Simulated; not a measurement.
**YbMn2Sb2: density, localisation and related maps**

Input file:

```
crystal:
  lattice:
    - [4.522, 0.0, 0.0]
    - [-2.261, 3.9161668759, 0.0]
    - [0.0, 0.0, 7.439]
  atoms:
    - { symbol: Yb, position: [0.0, 0.0, 0.0], spin: 1.0 }
    - { symbol: Sb, position: [0.6666666667, 0.3333333333, 0.74] }
    - { symbol: Sb, position: [0.3333333333, 0.6666666667, 0.26] }
    - { symbol: Mn, position: [0.6666666667, 0.3333333333, 0.38], spin: 4.0 }
    - { symbol: Mn, position: [0.3333333333, 0.6666666667, 0.62], spin: 4.0 }
hamiltonian:
  xc: pbesol
  pseudopotentials: { kind: paw }
magnetization:
  spin_polarized: true
kpoints:
  mp_grid: { grid: [7, 7, 4] }
scf:
  occupations: { method: fermi_dirac, width: 0.05 }
output:
  forces: true
  stress: true
  eigenvalues: true
  write_density: true
  write_potential: true
  elf: true
  volumetric_format: npy
```

Run with:

```sh
dft run input.yaml --threads 2 --pin off --max-ram 5632MiB --backend cpu --events-out ev --progress --plain --runs-dir out
```

Below, planes, directions and counts refer to the conventional cell (a = 4.52 Å, b = 4.52 Å, c = 7.44 Å, α = 90.00°, β = 90.00°, γ = 120.00°).

Space group P-3m1; not relaxed (largest force 0.4 eV/Å); computed pressure about −4 GPa in this cell; the SCF solution may not be the lowest one; no Hubbard U on the f states and no spin–orbit coupling; the program warned that another magnetic order may lie lower; spin-polarised.

Level of theory: Kohn-Sham DFT of a periodic cell, PBEsol, built-in PAW.

In a PAW calculation such maps are meaningful between the atoms, not at the nuclei.

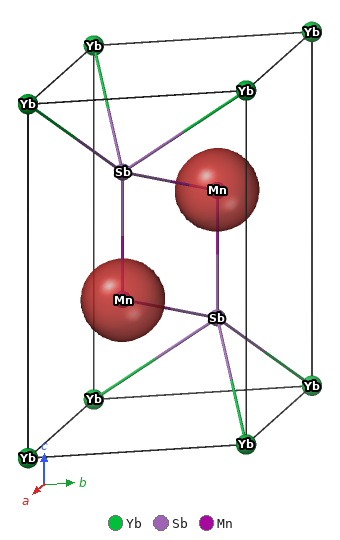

Figure 1. Isosurface of the spin density at +0.3 e/Å³ (red), seen slightly off an axis. Sticks mark near contacts.

Where is the spin, and how is it ordered?

The spin density sits on Mn: +3.9 μB (×2) in one cell of 5 atoms: parallel moments (a ferromagnetic arrangement) in this solution. The cell of the calculation (5 atoms) carries 8.5 μB of net spin moment.

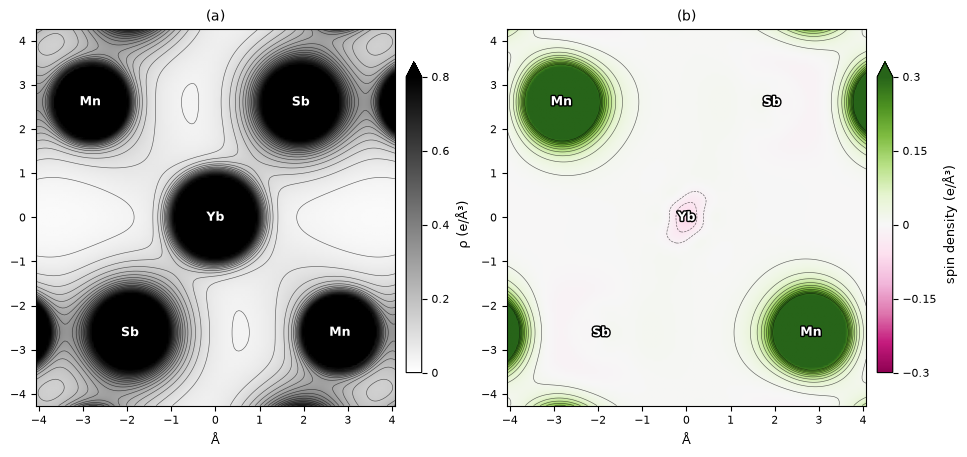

Figure 2. (a) valence pseudo-density; (b) spin density (up minus down) on the (110) plane of the conventional cell.

What does the map show?

The plane passes through Yb, Sb and Mn nuclei.
Yb–Sb (3.25 Å): ρ is about 0.16 e/Å³ halfway.
Between the atoms the lowest density in this plane is 0.02 e/Å³.

The PBEsol single point behind this (5 atoms in its input) took 32 s of wall time on 2 threads of Arm Neoverse V2, with a peak memory of 0.66 GiB. The host was shared, and the program was a development build.
